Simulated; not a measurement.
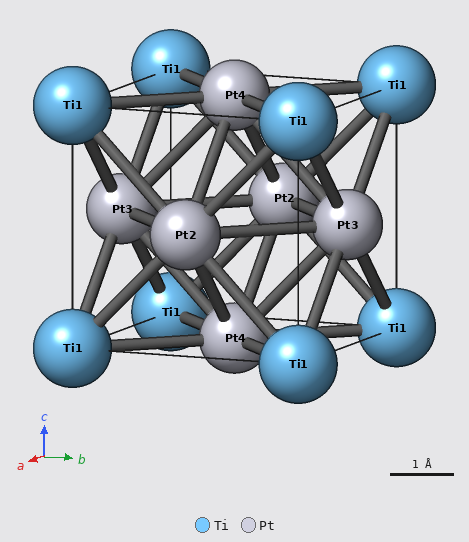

Figure 1. The input geometry (ball-and-stick view of the cell of the calculation, seen slightly off an axis; atoms are numbered from 1 in the order of the input). Near neighbours in the crystal (not all of them lie inside the picture): Ti has 12 Pt at 2.79 Å; Pt has 8 Pt at 2.79 Å and 4 Ti at 2.79 Å.

## Single-point calculation, with input and output: TiPt3

The run: single-point calculation of TiPt3 (Pm-3m, 4 atoms in the cell). Method and program: DFT, PBE, dispersion d3bj, plane waves, PAW, no spin polarisation.

The structure derives from an entry of the Crystallography Open Database. Figures and captions count atoms from 1; the log counts them from 0 in places.

Log
```
Engine: dft, aarch64-unknown-linux-gnu
Pseudopotentials: kind: paw
Pseudopotential: Ti, paw, valence charge 12, recommended cutoff 420 eV (normal), Ti.paw
Pseudopotential: Pt, paw, valence charge 18, recommended cutoff 420 eV (normal), Pt.paw
Functional definition: PBE
  parameter kappa = 0.804
  parameter beta = 0.06672455060314922
  exchange = pbe_x(kappa = kappa, mu = beta*pi^2/3)
  correlation = pbe_c(beta = beta)
Crystal: 4 atoms, lattice volume = 61.545 Å³
Basis set: ecut = 420 eV, 1213 PW (Γ), exchange–correlation on 54×54×54 points (8 copies of the dense FFT grid, shifted against one another)
Bands: 40, of which v1, the nominal top of the filled ones, is band 33 counted from 1 (32 counted from 0)
Symmetry: 48 space group operations
Space group: Pm-3m (ITA 221), of the structure as read, at distance tolerance 3.9e-5 Å
k-points: 56 of 1000
Non-local potential: Ti, projectors of the file, l = 0: 3, l = 1: 2, l = 2: 3, l = 3: 1
Non-local potential: Pt, projectors of the file, l = 0: 3, l = 1: 2, l = 2: 2, l = 3: 1
PAW form: soft (Blöchl's): semilocal exchange-correlation on the pseudo side does not see the compensation charge
PAW one-centre angular grid: Ti, 590 points (default); XC on 64 Gauss nodes
PAW one-centre angular grid: Pt, 590 points (default); XC on 64 Gauss nodes
Initial density: superposition of atomic densities (neutral atoms: chi_scale 0, normalization atom), corrected by the library's trained network
Initial wavefunctions: pseudopotential atomic-orbital guess
Functional: x = pbe(κ = 0.804, μ = 0.2195149727645171), c = pbe(β = 0.06672455060314922)
SCF iter   1: F=—  HF=-40075.115008 eV  |F-HF|=—  |Δ(HF+E_count)|=         —  Δρ=1.42e-2  dr2=1.81e-1  ethr=1.77e-3  ⟨swp⟩=5.0  Hψ=6989  notcnv=0
preconditioner: auto → Kerker (q_TF=auto, 2.760 Å⁻¹)  [metal: Δε(μ)=0.038 eV  Ē_g=5.833 eV  σ=0.100 eV  W_gap=0.21  n_scr=26 (ndim 8)  ℏωp=27.6 eV  f_vac=0.000  D(μ)=0.81/eV (n_scr^D=0)]
SCF iter   2: F=—  HF=-40075.106540 eV  |F-HF|=—  |Δ(HF+E_count)|=   8.47e-3  Δρ=7.37e-3  dr2=5.28e-2  ethr=2.74e-4  ⟨swp⟩=2.0  Hψ=2877  notcnv=0  defer=19
SCF iter   3: F=—  HF=-40075.102500 eV  |F-HF|=—  |Δ(HF+E_count)|=   4.04e-3  Δρ=7.54e-4  dr2=1.69e-4  ethr=8.00e-5  ⟨swp⟩=1.5  Hψ=2256  notcnv=0  defer=19
SCF iter   4: F=—  HF=-40075.102536 eV  |F-HF|=—  |Δ(HF+E_count)|=   3.60e-5  Δρ=2.02e-4  dr2=4.48e-5  ethr=2.56e-7  ⟨swp⟩=2.1  Hψ=3320  notcnv=0  defer=19
SCF iter   5: F=—  HF=-40075.102603 eV  |F-HF|=—  |Δ(HF+E_count)|=   6.65e-5  Δρ=4.17e-5  dr2=8.14e-7  ethr=6.79e-8  ⟨swp⟩=1.6  Hψ=2230  notcnv=0  defer=19
SCF iter   6: F=-40075.102603 eV  HF=-40075.102603 eV  |F-HF|=4.25e-8  |Δ(HF+E_count)|=   1.24e-9  Δρ=8.26e-6  dr2=6.43e-8  ethr=1.52e-10  ⟨swp⟩=7.3  Hψ=8462  notcnv=0
SCF 1 converged in 6 iterations: F = -40075.102603 eV  dr2 = 6.43e-8
  greatest PAW one-centre occupation: 1.000 electrons in one spin orbital (limit 2), on the Pt atom at site 1 (counted from 0), in its partial waves of l = 0
SCF converged after 6 iterations
Free energy (F): -40075.102603 eV
Harris-Foulkes:  -40075.102603 eV  (|F-HF|=4.25e-8)
Internal energy: -40075.096675 eV  (E = F + TS)
E sigma→0 (E₀):  -40075.099639 eV
Entropy (-TS):   -0.005927 eV (-1.482 meV/atom)
Fermi energy:    21.509853 eV
--- Per-component energies (eV) ---
  E_band       = -588.869802
  E_kinetic    = 2185.401673
  E_local      = -5393.195496  (includes V_loc(G=0)·N_el)
  E_nonlocal   = 602.551794
  E_hartree    = 2042.304054
  E_xc         = -885.416264
  E_vxc        = -1033.946589  (∫ρ·V_xc dr)
  E_paw        = -29407.799188  (= ΣΔE_a)
  E_vpaw       = -1034.287652  (= ΣTr[D̂ρ^β])
  E_aug_tail   = 0.000731  (compensation charges beyond the density's cutoff)
  E_ewald      = -9215.988040
  E_disp       = -2.955940  (pairwise vdW)
  E_smearing   = -0.005927  (= −TS)
  E_closure    = 0.000000  (closes the sum)
  Σ components = -40075.102603   (vs F -40075.102603, Δ=0.00e0)
--- Forces (eV/Å), atoms counted from 1 ---
  atom   1  Ti     0.00000000    -0.00000000    -0.00000000
  atom   2  Pt     0.00000000     0.00000000    -0.00000000
  atom   3  Pt     0.00000000    -0.00000000     0.00000000
  atom   4  Pt     0.00000000     0.00000000     0.00000000
  max |Σ_I F_I| component: 9.90e-29 eV/Å
--- Stress (GPa, compression-positive) ---
       -8.062004       0.000000      -0.000000
        0.000000      -8.062004       0.000000
       -0.000000       0.000000      -8.062004
  P = ⅓ Tr σ = -8.0620 GPa (-80.620 kbar)
--- Band table (eV; the first three rows and the last of 56) ---
  k-point 0: bands = ["-77.4082", "-77.3782", "-77.3782", "-36.7004", "-31.7643", "-31.7643", "-31.7643", "-31.6020", "-31.6020", "-31.6020", "-31.4617", "-31.4617", "-31.4617", "-12.9141", "-12.9141", "-12.9141", "11.6490", "14.4657", "14.8051", "14.8051", "15.1080", "15.1080", "15.1080", "18.0592", "18.0592", "18.0592", "19.8851", "19.8851", "20.9754", "21.5174", "21.5174", "21.5174", "22.8175", "22.8175", "23.1013", "23.1013", "23.1013", "23.4123", "23.4123", "23.4123"]
  k-point 1: bands = ["-77.4076", "-77.3788", "-77.3782", "-36.7006", "-31.7602", "-31.7602", "-31.7574", "-31.6031", "-31.6031", "-31.6023", "-31.4690", "-31.4648", "-31.4648", "-12.9165", "-12.9145", "-12.9145", "11.7776", "14.5459", "14.8497", "14.9116", "15.1547", "15.1853", "15.1853", "17.9830", "18.0973", "18.0973", "19.7776", "19.9014", "20.8621", "20.9751", "20.9751", "21.5177", "22.2902", "22.7584", "22.7600", "22.7600", "22.9315", "23.4090", "24.2274", "24.2274"]
  k-point 2: bands = ["-77.4057", "-77.3807", "-77.3781", "-36.7009", "-31.7487", "-31.7487", "-31.7374", "-31.6067", "-31.6067", "-31.6031", "-31.4900", "-31.4730", "-31.4730", "-12.9228", "-12.9157", "-12.9157", "12.1528", "14.7667", "14.9675", "15.2187", "15.2889", "15.4147", "15.4147", "17.7725", "18.1910", "18.1910", "19.4706", "19.9351", "20.0273", "20.0273", "20.5328", "21.0078", "21.5185", "22.3385", "22.3385", "22.6065", "22.6663", "23.4009", "25.4623", "25.4623"]
  k-point 55: bands = ["-77.3881", "-77.3881", "-77.3881", "-36.6986", "-31.8317", "-31.7533", "-31.7533", "-31.7533", "-31.4998", "-31.4998", "-31.4998", "-31.4572", "-31.4572", "-12.9240", "-12.9240", "-12.9240", "14.3890", "14.3890", "14.3890", "14.7907", "17.2372", "17.2372", "17.2372", "18.0368", "18.0368", "18.0368", "18.6057", "18.6057", "20.6728", "20.8846", "20.8846", "20.8846", "21.0498", "21.0498", "21.0498", "22.6283", "22.6283", "22.6283", "22.9605", "22.9605"]
```

The run was set up as follows.

Input file
```yaml
crystal:
  lattice:
    - [3.9481842857, 0.0, 0.0]
    - [0.0, 3.9481842857, 0.0]
    - [0.0, 0.0, 3.9481842857]
  atoms:
    - { symbol: Ti, position: [0.0, 0.0, 0.0] }
    - { symbol: Pt, position: [0.0, 0.5, 0.5] }
    - { symbol: Pt, position: [0.5, 0.0, 0.5] }
    - { symbol: Pt, position: [0.5, 0.5, 0.0] }
basis:
  ecutwfc: 420
kpoints:
  mp_grid: { grid: [10, 10, 10] }
hamiltonian:
  xc: pbe
  dispersion: d3bj
scf:
  occupations: { method: gaussian, width: 0.1 }
output:
  forces: true
  eigenvalues: true
  stress: true
accuracy: low
```

Launch command:
```bash
dft run input.yaml --threads 1 --pin off --max-ram 2560MiB --backend cpu --events-out ev --progress --plain --runs-dir out
```

Key numbers

| quantity | value |
| --- | --- |
| outcome | converged |
| space group (tolerance 0.01 Å) | Pm-3m (221) |
| electrons treated | 66 |
| free energy | −40075.1026 eV |
| Fermi energy | 21.510 eV |
| gap on the k-point mesh | none (metallic) |
| pressure | −8.06 GPa |
| largest force (length of the vector) | under 0.001 eV/Å |
| hardware | 1 thread of Arm Neoverse V1, 24 GiB of memory available, shared host |
| wall time | 6.5 s |
| peak memory | 0.38 GiB |

Notes

Settings chosen away from the usual ones: hamiltonian.dispersion set to d3bj; accuracy set to low. These settings are looser than, or depart from, a standard set-up, so the numbers are not reference values for this system. The input asks for low accuracy. Spin–orbit coupling is left out, which matters for Pt.
